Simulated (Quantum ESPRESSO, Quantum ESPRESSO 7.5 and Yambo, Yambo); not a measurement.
## BeTe (F-43m): G0W0 with and without spin-orbit coupling

Aim: spinor G0W0 for BeTe (F-43m) beside the scalar-relativistic result.

Program: Quantum ESPRESSO 7.5 and Yambo 5.3.0. Level of theory: PBE and many-body steps on it, plane waves. Results are calculated unless marked as measured.

The database entry behind the starting cell differs from later determinations by our own check (an axis about 1.5 % short against later determinations), so it need not match the best structure at ambient conditions.

## Step 1: The starting structure

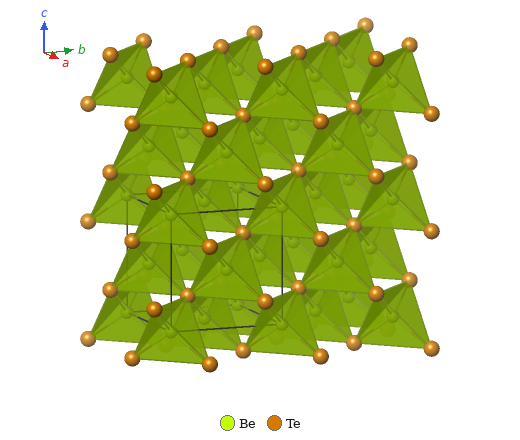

Start, viewed slightly off an axis; beryllium green, tellurium orange. 1×2×2 cells are drawn. This picture shows the conventional cell, with its axes. Some periodic images of atoms are drawn too.

Structure file:

```cif
data_structure
_symmetry_space_group_name_H-M 'P 1'
_symmetry_Int_Tables_number 1
_cell_length_a 3.9174
_cell_length_b 3.9174
_cell_length_c 3.9174
_cell_angle_alpha 60.000
_cell_angle_beta 60.000
_cell_angle_gamma 60.000
_cell_volume 42.51
loop_
_atom_site_label
_atom_site_type_symbol
_atom_site_fract_x
_atom_site_fract_y
_atom_site_fract_z
_atom_site_occupancy
Be1 Be 0.00000 0.00000 0.00000 1
Te2 Te 0.25000 0.25000 0.25000 1
```

The cell and positions come from the Crystallography Open Database and are kept as given unless a step says otherwise. Spin-orbit coupling is left out unless a step names it.

## Step 2: Empty states on the mesh, 4×4×4 mesh, 121 bands

This step: Quantum ESPRESSO 7.5; DFT, PBE, plane waves, norm-conserving pseudopotentials.

The sums over transitions need many empty states on a uniform mesh; this step solves for them.

pw.in reads:

```
&control
  calculation = 'nscf'
  prefix = 'x'
  outdir = 'o'
  pseudo_dir = 'pseudo'
/
&system
  ibrav = 0
  nat = 2
  ntyp = 2
  ecutwfc = 76.0
  nbnd = 121
  force_symmorphic = .true.
/
&electrons
  conv_thr = 1e-9
  electron_maxstep = 80
  diago_full_acc = .true.
  diago_thr_init = 5e-6
/
ATOMIC_SPECIES
  Be 9.012 Be.upf
  Te 127.6 Te.upf
CELL_PARAMETERS angstrom
  0.0000000000 2.7700000000 2.7700000000
  2.7700000000 0.0000000000 2.7700000000
  2.7700000000 2.7700000000 -0.0000000000
ATOMIC_POSITIONS crystal
  Be 0.0000000000 0.0000000000 0.0000000000
  Te 0.2500000000 0.2500000000 0.2500000000
K_POINTS automatic
  4 4 4 0 0 0
```

On the command line:

```sh
OMP_NUM_THREADS=1 mpirun -n 4 pw.x -nk 4 -in pw.in > pw.out
```

The program printed:

```text
Program PWSCF v.7.5 starts

     This program is part of the open-source Quantum ESPRESSO suite
     for quantum simulation of materials; please cite
         "P. Giannozzi et al., J. Phys.:Condens. Matter 21 395502 (2009);
         "P. Giannozzi et al., J. Phys.:Condens. Matter 29 465901 (2017);
         "P. Giannozzi et al., J. Chem. Phys. 152 154105 (2020);
     in publications or presentations arising from this work. More details at

     Atomic positions and unit cell read from directory:
     o/x.save/

     Message from routine setup:
[...]
107.7532

          k =-0.3536-0.3536 0.3536 (  3214 PWs)   bands (ev):

[...]
73.3422  74.1205  74.1205  77.0629  77.6512  77.6512  78.6341  79.8585
     [... 4 further rows ...]
   102.4728 102.4728 105.3503 106.6488 106.6488 108.7096 108.7096 109.0376
   109.2790

          k = 0.3536 0.0000 0.0000 (  3207 PWs)   bands (ev):

     [... further k-points ...]

     highest occupied, lowest unoccupied level (ev):     8.4374   10.3016

     XML data file, pseudopotentials, collected wavefunctions

=------------------------------------------------------------------------------=
   JOB DONE.
=------------------------------------------------------------------------------=
```

Wall time 7.6 s (4 MPI ranks of Arm Neoverse V1, shared host); peak memory 0.33 GiB; 30 s of CPU time.

This step gave:

```yaml
gap: 1.864 eV
k_of_the_valence_top: 0, 0, 0
k_of_the_conduction_bottom: 0, -0.5, -0.5
least_direct_gap: 3.606 eV
k_points_computed: 8
lowest_point_of_the_top_converged_band_above_the_valence_top: 99.0430 eV
```

On this mesh the gap is 1.864 eV.

The density comes from a self-consistent run that is not shown.

## Step 3: Conversion and set-up

This step: Yambo 5.3.0; conversion and set-up on PBE, plane waves, norm-conserving pseudopotentials.

The states are converted to the many-body program's format and the q mesh is built.

On the command line:

```sh
(cd o/x.save; p2y > p2y.log; mv SAVE ../..); yambo > setup.log
```

The program printed:

```text
 Yambo, version 5.3.0

 [02] CORE Variables Setup
 =========================

  [02.01] Unit cells
  ==================

  Cell kind             :  FCC
  Atoms in the cell     :  Be  Te
  number of Be atoms    :  1
  number of Te atoms    :  1

  List of atomic masses
  Mass of Be    :  9.012000
  Mass of Te    :  127.6000

  List of atomic coordinates    : [cc]
  Be1       :  0.000000  0.000000  0.000000  order 1
  Te1       :  2.617271  2.617271  2.617271  order 2

  Alat factors          :  5.234541  5.234541  5.234541 [a.u.]
  Direct lattice volume :  286.8573 [a.u.]
[...]
==========================================

 IBZ Q-points                                      :   8
 BZ  Q-points                                      :   64

 K/Q-points units:
 rlu = crystal or reduced units; cc = cartesian coordinates; iku = interal k-units

 Q [1]          [rlu]:  0.000000  0.000000  0.000000
 Q [2]          [rlu]: -0.61447E-17 -0.61447E-17  0.25000
 Q [3]          [rlu]:  0.12289E-16  0.12289E-16 -0.50000
[...]
Q [7]          [rlu]: -0.44291E-16 -0.50000     -0.50000
 Q [8]          [rlu]:  0.250000 -0.500000 -0.250000

  [03.01] X indexes
  =================

   [03.01.01] Sigma indexes
   ========================

 [06] Game Over & Game summary
```

Hardware: 1 MPI rank.

## Step 4: Scalar-relativistic

Now the one-shot GW correction: screening in the RPA, then the self-energy of the levels asked for.

This step: G0W0 on PBE, plane waves, norm-conserving pseudopotentials.

gw1.in reads:

```
HF_and_locXC
gw0
dyson
ppa
em1d
rim_cut
RandQpts= 1000000
RandGvec= 1 RL
EXXRLvcs= 76 Ry
VXCRLvcs= 304 Ry
Chimod= "HARTREE"
% BndsRnXp
 1 | 121 |
%
NGsBlkXp= 10.5 Ry
% LongDrXp
 1 | 1 | 1 |
%
% GbndRnge
 1 | 121 |
%
DysSolver= "n"
ExtendOut
PPAPntXp= 27.21138 eV
% QPkrange
 1 | 1 | 9 | 12 |
 7 | 7 | 9 | 12 |
%
```

On the command line:

```sh
OMP_NUM_THREADS=1 mpirun -n 4 yambo -F gw1.in -J gw1 -C gw1 > gw1.log
```

The program printed:

```text
 Yambo, version 5.3.0

 [02] CORE Variables Setup
 =========================

  [... cell, symmetries and grids as in the set-up ...]

  [02.05] Energies & Occupations
  ==============================

  [X] === General ===
  [X] Electronic Temperature                        :  0.000000  0.000000 [eV K]
  [X] Bosonic    Temperature                        :  0.000000  0.000000 [eV K]
  [X] Finite Temperature mode                       : no
  [X] El. density                                   :  0.47050E+24 [cm-3]
  [X] Fermi Level                                   :  8.437427 [eV]

  [X] === Gaps and Widths ===
  [X] Conduction Band Min                           :  1.864207 [eV]
  [X] Valence Band Max                              :  0.000000 [eV]
  [X] Filled Bands                                  :  10
  [X] Empty Bands                                   :   11  121
  [X] Direct Gap                                    :  3.605898 [eV]
  [X] Direct Gap localized at k                     :  1
  [X] Indirect Gap                                  :  1.864207 [eV]
  [X] Indirect Gap between kpts                     :   1   7
  [X] Last valence band width                       :  3.441678 [eV]
  [X] 1st conduction band width                     :  3.469896 [eV]

 [03] Transferred momenta grid and indexing
 ==========================================

 IBZ Q-points                                      :   8
 BZ  Q-points                                      :   64

 K/Q-points units:
 rlu = crystal or reduced units; cc = cartesian coordinates; iku = interal k-units

 Q [1]          [rlu]:  0.000000  0.000000  0.000000
 Q [2]          [rlu]: -0.61447E-17 -0.61447E-17  0.25000
 Q [3]          [rlu]:  0.12289E-16  0.12289E-16 -0.50000
 Q [4]          [rlu]:  0.22146E-16  0.25000      0.25000
 Q [5]          [rlu]: -0.24636E-16  0.25000      0.50000
 Q [6]          [rlu]:  0.12289E-16  0.25000     -0.25000
 Q [7]          [rlu]: -0.44291E-16 -0.50000     -0.50000
 Q [8]          [rlu]:  0.250000 -0.500000 -0.250000

 [04] Coloumb potential Random Integration (RIM)
 ===============================================

  [04.01] RIM initialization
  ==========================

  * Diagonal components only detected *

  8 x (sBL volume)        :  0.108090 [a.u.]
  sBZ random points       :  1000000
  Points outside the sBZ  :   7987327
  RL volume               :  0.864716 [a.u.]
  Integrated volume       :  0.866088 [a.u.]

  [04.02] RIM integrals
  =====================

  Gamma point sphere radius             :  0.086406 [a.u.]
  Points outside the sphere             :   799513
  [Int_sBZ(q=0) 1/q^2]*(Vol_sBZ)^(-1/3) =:  7.764325
                                 should be <:  7.795600

  Summary of Coulomb integrals for non-metallic bands |Q|[au] RIM/Bare

  Q [1] 0.100000E-4 0.995988 * Q [2] 0.259879 1.065884
  Q [4] 0.300083 1.064810 * Q [6] 0.424381 1.027704
  Q [5] 0.497631 1.020409 * Q [3] 0.519759 1.018308
  Q [7] 0.600166 1.014905 * Q [8] 0.671006 1.011860

 [05] Dipoles
 ============

  [05.01] Setup: observables and procedures
  =========================================

 [06] Dynamic Dielectric Matrix (PPA)
 ====================================

 [WR./gw1//ndb.pp]---------------------------------------------------------------
  Brillouin Zone Q/K grids (IBZ/BZ)                :    8   64    8   64
  RL vectors                                       :   3943 [WF]
  Coulomb cutoff potential                         : none
  Electronic Temperature                           :  0.000000 [K]
  Bosonic    Temperature                           :  0.000000 [K]
  PPA    diel. fun.  energies                      : Perdew, Burke & Ernzerhof(X)+Perdew, Burke & Ernzerhof(C)
  wavefunctions                                    : Perdew, Burke & Ernzerhof(X)+Perdew, Burke & Ernzerhof(C)
  Global Gauge                                     : length
  X matrix size                                    :  181
  X band range                                     :    1  121
  X e/h energy range                               : -1.000000 -1.000000 [eV]
  X Time ordering                                  : R
  X Hxc Kernel                                     : HARTREE
  X Drude frequency                                :  0.000000  0.000000
  X poles                                          :  100.0000 [o/o]
  RL vectors in the sum                            :   3943
  [r,Vnl] included                                 : yes
  Field direction                                  :  0.577350E-5  0.577350E-5  0.577350E-5
  BZ energy Double Grid                            : no
  BZ energy DbGd points                            : 0
  BZ Q point size factor                           : -1.000000
  X Optical Averaged directions                    : none

 [07] Local Exchange-Correlation + Non-Local Fock
 ================================================

 [VXC] Plane waves :  25749
 [EXS] Plane waves :   3215

 QP @ state[ 1 ] K range:  1  1
 QP @ state[ 1 ] b range:   9  12
 QP @ state[ 2 ] K range:   7   7
 QP @ state[ 2 ] b range:   9  12

 [xc] Functional : Perdew, Burke & Ernzerhof(X)+Perdew, Burke & Ernzerhof(C)
 [xc] LIBXC used to calculate xc functional
  PP Number of Atomic Species                      :  2
  NLCC RL compoments                               :  25749
  PP Number of Atomic Species                      :  2
  NLCC RL compoments                               :  25749

 [xc] E_xc :  -12.33430 [Ha]
      E_xc :  -24.66860 [Ry]

  Local XC kind (lXC) : Perdew, Burke & Ernzerhof(X)+Perdew, Burke & Ernzerhof(C)
  Non-Local XC kind (nlXC) : Hartree-Fock

  Corrections @ K [1] :  [eV]
 <9|nlXC|9> = -15.32537  0.10609E-16 <9|lXC|9> = -12.66958 -0.47204E-15
 <10|nlXC|10> = -15.32534  0.20540E-17 <10|lXC|10> = -12.66958  0.94409E-16
 <11|nlXC|11> = -5.826571  0.31644E-17 <11|lXC|11> = -10.43606  0.66023E-20
 <12|nlXC|12> = -5.826600 -0.34621E-17 <12|lXC|12> = -10.43606 -0.94414E-16

  Corrections @ K [7] :  [eV]
 <9|nlXC|9> = -14.87692  0.37092E-18 <9|lXC|9> = -11.44079  0.14455E-15
 <10|nlXC|10> = -14.87696 -0.53670E-18 <10|lXC|10> = -11.44079 -0.58006E-20
 <11|nlXC|11> = -5.042728 -0.48083E-17 <11|lXC|11> = -8.978120  0.64905E-16
 <12|nlXC|12> = -5.563484 -0.94015E-18 <12|lXC|12> = -9.758901 -0.47237E-16

 [08] Dyson equation: Newton solver
 ==================================

  [08.01] G0W0 (W PPA)
  ====================

  [  GW  ] Bands range     :    1  121
  [GW/PPA] G damping       :  0.100000 [eV]

  QP @ state[ 1 ] K range:  1  1
  QP @ state[ 1 ] b range:   9  12
  QP @ state[ 2 ] K range:   7   7
  QP @ state[ 2 ] b range:   9  12

   Sc/G bands                                       :    1  121
   Sc/G damping                                     :  0.100000 ev
   Sc bands terminator                              : no
   Sx RL components                                 :   3215

   QP @ state[ 1 ] K range                          :  1  1
   QP @ state[ 1 ] b range                          :   9  12
   QP @ state[ 2 ] K range                          :   7   7
   QP @ state[ 2 ] b range                          :   9  12
   GF energies kind                                 : Perdew, Burke & Ernzerhof(X)+Perdew, Burke & Ernzerhof(C)
   GF WF`s kind                                     : Perdew, Burke & Ernzerhof(X)+Perdew, Burke & Ernzerhof(C)
   Xs energies kind                                 : Perdew, Burke & Ernzerhof(X)+Perdew, Burke & Ernzerhof(C)
   Xs WF`s kind                                     : Perdew, Burke & Ernzerhof(X)+Perdew, Burke & Ernzerhof(C)

 [11] Game Over & Game summary
```

Hardware: 4 MPI ranks.

This step gave:

| Property | Result |
| --- | --- |
| G0W0 gap on the points computed | 3.235 eV |
| starting gap on the mesh | 1.864 eV |
| k of the valence top | 0, 0, 0 |
| k of the conduction bottom | 0, -0.5, -0.5 |
| least direct G0W0 gap on the computed points | 5.248 eV |
| Z at the valence top | 0.8091 |
| Z at the conduction bottom | 0.8203 |

The gap on the mesh goes from 1.86 eV to 3.23 eV, a correction of +1.37 eV.

## Step 5: Empty states on the mesh, 4×4×4 mesh, 242 bands

This step: Quantum ESPRESSO 7.5; DFT, PBE with spin-orbit coupling, plane waves, norm-conserving pseudopotentials.

Changes to pw.in since step 2:

```diff
@@ -11,4 +11,6 @@
   ecutwfc = 76.0
-  nbnd = 121
+  nbnd = 242
   force_symmorphic = .true.
+  noncolin = .true.
+  lspinorb = .true.
 /
```

On the command line:

```sh
OMP_NUM_THREADS=1 mpirun -n 4 pw.x -nk 4 -in pw.in > pw.out
```

The program printed:

```text
[banner, memory and clock lines left out]
Program PWSCF v.7.5 starts

     Atomic positions and unit cell read from directory:
     o/x.save/

     Message from routine setup:
     using ibrav=0 with symmetry is DISCOURAGED, use correct ibrav instead

     G-vector sticks info

     bravais-lattice index     =            0
     lattice parameter (alat)  =       7.4028  a.u.
     unit-cell volume          =     286.8573 (a.u.)^3
     number of atoms/cell      =            2
     number of atomic types    =            2
     number of electrons       =        20.00
[...]
k = 0.1768 0.1768-0.1768 (  3215 PWs)   bands (ev):

[...]
[... 19 further rows ...]
[...]
107.6169 107.6169

          k =-0.3536-0.3536 0.3536 (  3214 PWs)   bands (ev):

[...]
42.7595  42.7595  43.7559  43.7559  43.8668  43.8668  45.4495  45.4495
     [... 19 further rows ...]
   106.6485 106.6485 108.6528 108.6528 108.7040 108.7040 109.0414 109.0414
   109.2689 109.2689

          k = 0.3536 0.0000 0.0000 (  3207 PWs)   bands (ev):

     [... further k-points ...]

     highest occupied, lowest unoccupied level (ev):     8.7424   10.3071

     XML data file, pseudopotentials, collected wavefunctions
```

Wall time 41 s (4 MPI ranks); peak memory 0.75 GiB; 2.7 min of CPU time.

This step gave:

```
gap                                                           : 1.565 eV
k of the valence top                                          : 0, 0, 0
k of the conduction bottom                                    : 0, -0.5, -0.5
least direct gap                                              : 3.265 eV
k points computed                                             : 8
lowest point of the top converged band, above the valence top : 98.5922 eV
```

On this mesh the gap is 1.565 eV.

The density comes from a self-consistent run that is not shown, made with spin-orbit coupling and fully relativistic files.

(Continued in part 2 of 2.)

[Paths, hosts, dates, memory and timing lines, banners, echoed tables and standing remarks are left out of the program output.]

[Logs are printed without paths, hosts, clocks, repeated set-up lines and the standing remarks that a program may print on its own settings, such as how far it seeks lower states.]

[Runs of the session that timed out or met a known fault of the program may be left out.]

[Hosts, paths, dates, database ids (printed as entryN), source tags and the programs' standing remarks are cut or masked in the printed files.]
